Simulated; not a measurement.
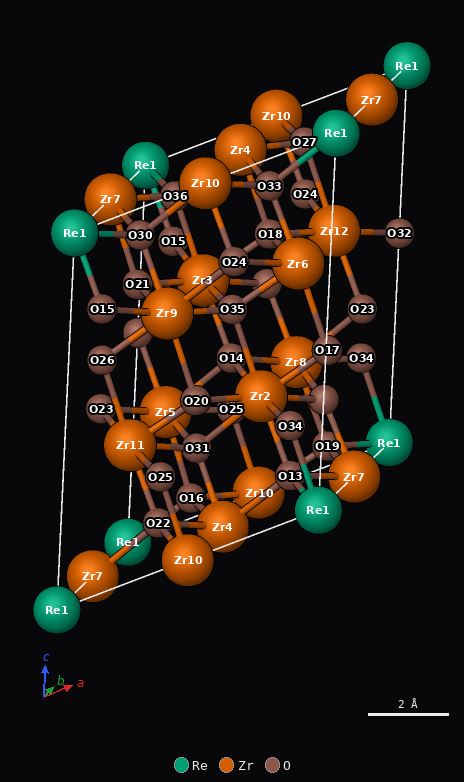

The input geometry (ball-and-stick view of the cell of the calculation, seen slightly off an axis; atoms are numbered from 1 in the order of the input). An atom can appear more than once, as a periodic image.

**Single-point calculation, with input and output: Zr$_{11}$ReO$_{24}$ (part 1 of 2)**

Zr$_{11}$ReO$_{24}$ (defect cell, 36 atoms in the cell), computed with DFT PBE, scalar-relativistic, plane waves, PAW, spin-polarised.

The structure derives from an entry of the Crystallography Open Database. Figures and captions count atoms from 1; the log counts them from 0 in places.

## What the program printed
```
Engine: dft, aarch64-unknown-linux-gnu
Pseudopotentials: kind: paw
Pseudopotential: Re, paw, valence charge 15, recommended cutoff 420 eV (normal), Re.paw
Pseudopotential: Zr, paw, valence charge 12, recommended cutoff 420 eV (normal), Zr.paw
Pseudopotential: O, paw, valence charge 6, recommended cutoff 420 eV (normal), O.paw
Functional definition: PBE
  parameter kappa = 0.804
  parameter beta = 0.06672455060314922
  exchange = pbe_x(kappa = kappa, mu = beta*pi^2/3)
  correlation = pbe_c(beta = beta)
Crystal: 36 atoms, lattice volume = 390.972 Å³
Basis set: ecut = 420 eV, 7567 PW (Γ), exchange–correlation on 96×96×128 points (8 copies of the dense FFT grid, shifted against one another)
Bands: 183, of which v1, the nominal top of the filled ones, is band 146 counted from 1 (145 counted from 0)
Symmetry: 1 space group operations
Space group: P1 (ITA 1), of the structure as read, at distance tolerance 7.3e-5 Å
Magnetic group: BNS 1.1 (UNI 1), of the structure as read, at distance tolerance 7.3e-5 Å
k-points: 8
Non-local potential: Re, projectors of the file, l = 0: 3, l = 1: 2, l = 2: 2, l = 3: 1
Non-local potential: Zr, projectors of the file, l = 0: 3, l = 1: 2, l = 2: 2, l = 3: 2
Non-local potential: O, projectors of the file, l = 0: 2, l = 1: 2, l = 2: 1
PAW form: soft (Blöchl's): semilocal exchange-correlation on the pseudo side does not see the compensation charge
PAW one-centre angular grid: Re, 590 points (default); XC on 64 Gauss nodes
PAW one-centre angular grid: Zr, 590 points (default); XC on 64 Gauss nodes
PAW one-centre angular grid: O, 110 points (default); XC on 64 Gauss nodes
Initial density: superposition of atomic densities (chi_scale 0.1, normalization cell, long waves kept (reshape's long-wave potential 0.14 eV rms))
Starting moments: Σ|m| = 2.09 μB on 9 of 36 sites
Initial wavefunctions: pseudopotential atomic-orbital guess
Functional: x = pbe(κ = 0.804, μ = 0.2195149727645171), c = pbe(β = 0.06672455060314922)
SCF iter   1: F=—  HF=-70549.360057 eV  |F-HF|=—  |Δ(HF+E_count)|=         —  Δρ=3.76e-2 (↑3.76e-2 ↓3.26e-2)  dr2=2.85e1  dr2_m=3.61e-1  M=1.242 μB ∫|m|=1.514 μB  β_m=0.30  ethr=3.10e-3  ⟨swp⟩=5.1  Hψ=9550  notcnv=0  defer=99
Mixer restart at iter 1: flushing history
preconditioner: auto → Resta (q_TF=auto, 2.597 Å⁻¹)  ε∞=6.5  [insulator: Δε(μ)=0.110 eV  Ē_g=11.159 eV  σ=0.050 eV  W_gap=0.61  n_scr=108 (ndim 8)  ℏωp=26.2 eV  f_vac=0.000  D(μ)=4.85/eV (n_scr^D=26)  ε∞_Penn≈6.5]
spin=Collinear: Resta preconditioning applied to the charge; magnetization (m = ρ↑ − ρ↓) channel mixes plain (no charge-response kernel on spin).
SCF iter   2: F=—  HF=-70548.945321 eV  |F-HF|=—  |Δ(HF+E_count)|=   4.15e-1  Δρ=2.32e-2 (↑2.32e-2 ↓2.19e-2)  dr2=7.82e0  dr2_m=1.53e-1  M=1.006 μB ∫|m|=1.238 μB  β_m=0.45  ethr=3.10e-3  ⟨swp⟩=2.9  Hψ=4801  notcnv=0  defer=447
preconditioner: auto → Kerker (q_TF=auto, 2.597 Å⁻¹)  [metal: Δε(μ)=0.043 eV  Ē_g=16.310 eV  σ=0.050 eV  W_gap=0.44  n_scr=108 (ndim 8)  ℏωp=30.3 eV  f_vac=0.000  D(μ)=4.71/eV (n_scr^D=26)]
spin=Collinear: Kerker preconditioning applied to the charge; magnetization (m = ρ↑ − ρ↓) channel mixes plain (no charge-response kernel on spin).
SCF iter   3: F=—  HF=-70558.878520 eV  |F-HF|=—  |Δ(HF+E_count)|=    9.93e0  Δρ=1.36e-2 (↑1.23e-2 ↓1.36e-2)  dr2=2.19e0  dr2_m=2.70e-2  M=1.000 μB ∫|m|=1.090 μB  β_m=0.73  ethr=2.69e-3  ⟨swp⟩=2.2  Hψ=3660  notcnv=0  defer=483
SCF iter   4: F=—  HF=-70562.426951 eV  |F-HF|=—  |Δ(HF+E_count)|=    3.55e0  Δρ=4.42e-3 (↑4.42e-3 ↓4.30e-3)  dr2=3.51e-1  dr2_m=1.07e-3  M=1.000 μB ∫|m|=1.076 μB  β_m=0.85  ethr=7.51e-4  ⟨swp⟩=2.0  Hψ=4932  notcnv=0  defer=492
SCF iter   5: F=—  HF=-70562.525591 eV  |F-HF|=—  |Δ(HF+E_count)|=   9.86e-2  Δρ=2.04e-3 (↑1.96e-3 ↓2.04e-3)  dr2=1.31e-1  dr2_m=2.77e-4  M=1.000 μB ∫|m|=1.071 μB  β_m=0.86  ethr=1.21e-4  ⟨swp⟩=2.0  Hψ=4573  notcnv=0  defer=492
SCF iter   6: F=—  HF=-70562.532465 eV  |F-HF|=—  |Δ(HF+E_count)|=   6.87e-3  Δρ=1.22e-3 (↑1.18e-3 ↓1.22e-3)  dr2=4.19e-2  dr2_m=5.69e-5  M=1.000 μB ∫|m|=1.070 μB  β_m=0.84  ethr=4.52e-5  ⟨swp⟩=2.1  Hψ=4384  notcnv=0  defer=490
SCF iter   7: F=—  HF=-70562.532394 eV  |F-HF|=—  |Δ(HF+E_count)|=   7.12e-5  Δρ=4.26e-4 (↑3.96e-4 ↓4.26e-4)  dr2=6.59e-3  dr2_m=1.44e-5  M=1.000 μB ∫|m|=1.072 μB  β_m=0.85  ethr=1.44e-5  ⟨swp⟩=2.1  Hψ=4299  notcnv=0  defer=492
SCF iter   8: F=—  HF=-70562.532404 eV  |F-HF|=—  |Δ(HF+E_count)|=   1.08e-5  Δρ=2.02e-4 (↑1.87e-4 ↓2.02e-4)  dr2=1.47e-3  dr2_m=5.80e-6  M=1.000 μB ∫|m|=1.072 μB  β_m=0.87  ethr=2.26e-6  ⟨swp⟩=2.1  Hψ=4262  notcnv=0  defer=488
SCF iter   9: F=—  HF=-70562.532713 eV  |F-HF|=—  |Δ(HF+E_count)|=   3.08e-4  Δρ=1.31e-4 (↑1.11e-4 ↓1.31e-4)  dr2=5.80e-4  dr2_m=4.44e-6  M=1.000 μB ∫|m|=1.072 μB  β_m=0.93  ethr=5.05e-7  ⟨swp⟩=2.0  Hψ=3990  notcnv=0  defer=488
SCF iter  10: F=—  HF=-70562.532693 eV  |F-HF|=—  |Δ(HF+E_count)|=   1.92e-5  Δρ=7.03e-5 (↑6.80e-5 ↓7.03e-5)  dr2=1.67e-4  dr2_m=4.08e-7  M=1.000 μB ∫|m|=1.071 μB  β_m=0.91  ethr=1.99e-7  ⟨swp⟩=2.0  Hψ=5162  notcnv=0  defer=488
SCF iter  11: F=—  HF=-70562.532688 eV  |F-HF|=—  |Δ(HF+E_count)|=   5.63e-6  Δρ=3.73e-5 (↑3.52e-5 ↓3.73e-5)  dr2=3.26e-5  dr2_m=1.40e-7  M=1.000 μB ∫|m|=1.071 μB  β_m=0.96  ethr=5.74e-8  ⟨swp⟩=2.0  Hψ=4551  notcnv=0  defer=488
SCF iter  12: F=—  HF=-70562.533303 eV  |F-HF|=—  |Δ(HF+E_count)|=   6.15e-4  Δρ=2.38e-5 (↑2.26e-5 ↓2.38e-5)  dr2=9.13e-6  dr2_m=4.64e-8  M=1.000 μB ∫|m|=1.071 μB  β_m=0.90  ethr=1.12e-8  ⟨swp⟩=2.0  Hψ=5264  notcnv=0  defer=488
SCF iter  13: F=—  HF=-70562.533304 eV  |F-HF|=—  |Δ(HF+E_count)|=   1.06e-6  Δρ=1.11e-5 (↑9.64e-6 ↓1.11e-5)  dr2=1.49e-6  dr2_m=2.92e-8  M=1.000 μB ∫|m|=1.071 μB  β_m=0.92  ethr=3.14e-9  ⟨swp⟩=2.0  Hψ=4442  notcnv=0  defer=488
SCF iter  14: F=—  HF=-70562.533305 eV  |F-HF|=—  |Δ(HF+E_count)|=   7.13e-7  Δρ=6.69e-6 (↑4.69e-6 ↓6.69e-6)  dr2=4.04e-7  dr2_m=1.93e-8  M=1.000 μB ∫|m|=1.071 μB  β_m=0.88  ethr=5.13e-10  ⟨swp⟩=2.0  Hψ=5066  notcnv=0  defer=488
SCF iter  15: F=—  HF=-70562.533305 eV  |F-HF|=—  |Δ(HF+E_count)|=   4.86e-8  Δρ=4.14e-6 (↑2.45e-6 ↓4.14e-6)  dr2=1.29e-7  dr2_m=9.79e-9  M=1.000 μB ∫|m|=1.071 μB  β_m=0.90  ethr=1.39e-10  ⟨swp⟩=2.0  Hψ=5162  notcnv=0  defer=488
SCF iter  16: F=—  HF=-70562.533305 eV  |F-HF|=—  |Δ(HF+E_count)|=   1.13e-8  Δρ=2.33e-6 (↑1.31e-6 ↓2.33e-6)  dr2=3.78e-8  dr2_m=3.34e-9  M=1.000 μB ∫|m|=1.071 μB  β_m=0.95  ethr=4.45e-11  ⟨swp⟩=2.0  Hψ=5258  notcnv=0  defer=488
SCF iter  17: F=—  HF=-70562.533305 eV  |F-HF|=—  |Δ(HF+E_count)|=   1.02e-8  Δρ=1.73e-6 (↑1.21e-6 ↓1.73e-6)  dr2=2.51e-8  dr2_m=1.34e-9  M=1.000 μB ∫|m|=1.071 μB  β_m=0.84  ethr=1.30e-11  ⟨swp⟩=9.7  Hψ=12855  notcnv=0
SCF iter  18: F=-70562.533305 eV  HF=-70562.533305 eV  |F-HF|=2.07e-9  |Δ(HF+E_count)|=   2.50e-9  Δρ=6.45e-7 (↑5.20e-7 ↓6.45e-7)  dr2=4.73e-9  dr2_m=1.25e-10  M=1.000 μB ∫|m|=1.071 μB  ethr=8.62e-12  ⟨swp⟩=3.0  Hψ=6856  notcnv=0
SCF 1 converged in 18 iterations: F = -70562.533305 eV  dr2 = 4.73e-9
  greatest PAW one-centre occupation: 1.000 electrons in one spin orbital (limit 2), on the Re atom at site 0 (counted from 0), in its partial waves of l = 0
```

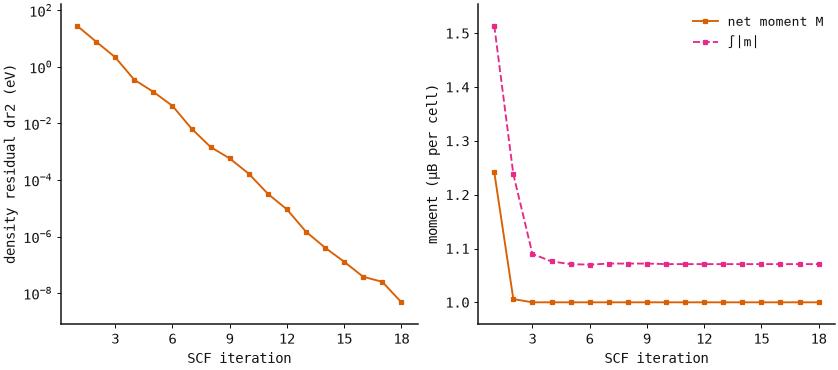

Convergence of the self-consistent field: density residual dr2 and magnetic moment against the SCF iteration. The residual falls at every step. The net moment goes from 1.2 to 1.0 μB per cell.

```
SCF converged after 18 iterations
Magnetization: 1.0000 μB (146.0000 up, 145.0000 down)
Absolute magnetization: 1.0760 μB (∫|ρ↑−ρ↓|, with the PAW one-centre terms)
Spin contamination: 0.0072 ħ² per cell (⟨S²⟩ above its minimum at these occupations)
Per-site moments (μB) at R_I (Å): [(0.48988339038642903, 0.8303821289988432), (0.0010099728000921562, 0.8665167242947299), (0.0011166628185945522, 0.8607859375183293), (0.002201435337601857, 0.8586165756768316), (0.0013541013586954233, 0.8607615102651238), (0.0018785113867937772, 0.8614081908172998), (0.0021678860411098446, 0.8586462257798333), (0.0013657469103983688, 0.8607394830437503), (0.0018891992005188154, 0.861407596147892), (-0.00024510658164354906, 0.8656619118948993), (3.3230365310807204e-5, 0.8551213295442425), (-3.498298646570413e-5, 0.8532189262884373), (0.02495055103613191, 0.8350262582692902), (0.0005122805338616202, 0.8607859375183293), (0.018244510797302858, 0.83962850347913), (0.027956380065247602, 0.8303821289988432), (0.00031528998411622304, 0.8551213295442425), (1.4887267395333443e-5, 0.8586057727337093), (0.02795278270084571, 0.830484389947908), (0.00031543602809542756, 0.8551273557777419), (1.6899065221293015e-5, 0.8586239641418372), (0.00020595464395520416, 0.8591401621061572), (-1.6422161484814747e-5, 0.8635285802505209), (0.00019612079386937872, 0.8532189262884373), (0.0007811367839382799, 0.8607394830437503), (0.00028721831209727386, 0.8628482920591212), (0.001777961601772251, 0.8627592155589136), (0.0009260682874466353, 0.8586462257798333), (0.000769272792265322, 0.861407596147892), (0.002966372131166336, 0.8625274197634091), (0.0009262508075441829, 0.8586165756768316), (0.0007627495854971972, 0.8614081908172998), (0.0029496771966364614, 0.8625730521377802), (-0.0005044727767941881, 0.8658236634829005), (0.0005288627460542004, 0.8641256296165072), (0.0023575974980595067, 0.8676581181457366)]
Free energy (F): -70562.533305 eV
Harris-Foulkes:  -70562.533305 eV  (|F-HF|=2.07e-9)
Internal energy: -70562.525016 eV  (E = F + TS)
E sigma→0 (E₀):  -70562.529160 eV
Entropy (-TS):   -0.008289 eV (-0.230 meV/atom)
Fermi energy:    15.120664 eV
--- Per-component energies (eV) ---
  E_band       = -798.496365
  E_kinetic    = 8474.220294
  E_local      = -14267.786035  (includes V_loc(G=0)·N_el)
  E_nonlocal   = 2033.670068
  E_hartree    = 4767.667759
  E_xc         = -3985.364553
  E_vxc        = -4706.992953  (∫ρ·V_xc dr)
  E_paw        = -44935.432019  (= ΣΔE_a)
  E_vpaw       = -1867.002161  (= ΣTr[D̂ρ^β])
  E_aug_tail   = 0.059904  (compensation charges beyond the density's cutoff)
  E_ewald      = -22649.560434
  E_smearing   = -0.008289  (= −TS)
  E_closure    = -0.000000  (closes the sum)
  Σ components = -70562.533305   (vs F -70562.533305, Δ=0.00e0)
--- Forces (eV/Å), atoms counted from 1 ---
  atom   1  Re     0.00311847    -0.00002334     0.02388382
  atom   2  Zr    -0.02035981    -0.02034360     0.03436774
  atom   3  Zr     0.00867170     0.00834343     0.00542896
  atom   4  Zr    -0.01018062     0.01213119     0.00125674
  atom   5  Zr    -0.00764874    -0.00518835     0.00826281
  atom   6  Zr    -0.00547106     0.01313747    -0.00311209
  atom   7  Zr     0.01233858    -0.01045694     0.00041491
  atom   8  Zr    -0.00507592    -0.00755884     0.00731483
  atom   9  Zr     0.01270931    -0.00543408    -0.00333524
  atom  10  Zr     0.01573921     0.01574401    -0.01960716
  atom  11  Zr    -0.01208224    -0.01203066     0.02281126
  atom  12  Zr     0.00206003     0.00237779    -0.02692165
  atom  13  O      0.00513781     0.00567563    -0.02324073
  atom  14  O      0.00018946     0.00035861    -0.01873830
  atom  15  O     -0.00667332    -0.00630523    -0.01145815
  atom  16  O     -0.01355552     0.01420072     0.00763968
  atom  17  O     -0.00063774     0.00927426    -0.01006631
  atom  18  O     -0.01115929    -0.00279664     0.01356265
  atom  19  O      0.01229790    -0.01270454     0.00875831
  atom  20  O      0.00928467    -0.00081208    -0.00969420
  atom  21  O     -0.00224368    -0.01103504     0.01413728
  atom  22  O     -0.00100090    -0.00087889    -0.02802501
  atom  23  O      0.00508128     0.00509929    -0.00570903
  atom  24  O     -0.00662546    -0.00641683     0.01562326
  atom  25  O     -0.00568687    -0.00541957     0.00615012
  atom  26  O      0.00143286     0.00043478    -0.01101060
  atom  27  O      0.00531932     0.00606391     0.00027788
  atom  28  O      0.00676105    -0.00056084    -0.00584904
  atom  29  O      0.00750437    -0.00393395    -0.00307841
  atom  30  O      0.00424760    -0.00357489     0.00041504
  atom  31  O     -0.00080845     0.00669483    -0.00666629
  atom  32  O     -0.00389912     0.00762394    -0.00304003
  atom  33  O     -0.00322792     0.00387013     0.00073606
  atom  34  O      0.00798828     0.00768308     0.00675459
  atom  35  O     -0.00302286    -0.00238620     0.00274875
  atom  36  O     -0.00052479    -0.00085367     0.00901392
  max |Σ_I F_I| component: 6.40e-6 eV/Å
--- Band table (eV; the first three rows and the last of 16) ---
  k-point 0 ↑: bands = ["-66.6440", "-35.6124", "-35.5836", "-35.5587", "-35.5365", "-35.5229", "-35.5220", "-35.5073", "-35.5033", "-35.4954", "-35.4799", "-35.4713", "-28.6993", "-28.6776", "-28.3782", "-14.2185", "-14.1943", "-14.1665", "-14.1638", "-14.1451", "-14.1256", "-14.1022", "-14.0048", "-13.9360", "-13.9189", "-13.8819", "-13.7479", "-13.7216", "-13.6945", "-13.6642", "-13.6544", "-13.6314", "-13.6117", "-13.6027", "-13.5998", "-13.5877", "-13.5752", "-13.5515", "-13.5483", "-13.5118",
      "-13.4962", "-13.4881", "-13.4758", "-13.4718", "-13.4669", "-13.4646", "-13.4439", "-13.4397", "-6.0209", "-5.1675", "-5.0715", "-4.9845", "-4.9745", "-4.7851", "-4.7629", "-4.6899", "-4.4770", "-4.4311", "-4.4051", "-4.3967", "-4.1696", "-4.1291", "-4.0162", "-3.9682", "-3.9668", "-3.9240", "-3.8983", "-3.8566", "-3.8263", "-3.7527", "-3.6970", "-3.5074", "6.3653", "6.6733", "6.7789", "6.8599", "6.8927", "6.9130", "6.9926", "6.9990",
      "7.4876", "7.5576", "7.6419", "7.6583", "7.7132", "7.8284", "7.8371", "7.9392", "7.9521", "8.0190", "8.2050", "8.2797", "8.3839", "8.5255", "8.5445", "8.6295", "8.6383", "8.7358", "8.8125", "8.8221", "8.8649", "8.8750", "9.1261", "9.1771", "9.2387", "9.2951", "9.3901", "9.6030", "9.7748", "9.8216", "9.9594", "10.0245", "10.2532", "10.3300", "10.3989", "10.3993", "10.4508", "10.4696", "10.4864", "10.5200",
      "10.5291", "10.5321", "10.5873", "10.5994", "10.6396", "10.6673", "10.6789", "10.7267", "10.7786", "10.8218", "10.9766", "11.0352", "11.0588", "11.0928", "11.2160", "11.2437", "11.3912", "11.4408", "11.4647", "11.4752", "11.5858", "11.6681", "11.6688", "11.7923", "14.1376", "14.4312", "15.9128", "16.1785", "16.1904", "16.2323", "16.3066", "16.4716", "16.4916", "16.5343", "16.5848", "16.6069", "16.6511", "16.6618", "16.7217", "16.7345",
      "16.7598", "16.8176", "16.8697", "16.9452", "17.0137", "17.0569", "17.0627", "17.1823", "17.3788", "17.4810", "17.5369", "18.5135", "18.5316", "18.5738", "18.5969", "18.5994", "18.6161", "18.7435", "18.8468", "18.8872", "19.0643", "19.1879", "19.1900"]
```

Time and hardware: the run behind this (36 atoms in its input) took 3.5 min of wall time on 4 threads of Arm Neoverse N1, with a peak memory of 2.2 GiB. Command: `dft run input.yaml --threads 4 --pin off --max-ram 10240MiB --backend cpu --events-out ev --progress --plain --runs-dir out`. The host was shared, so the time is rough. The program was a development build.
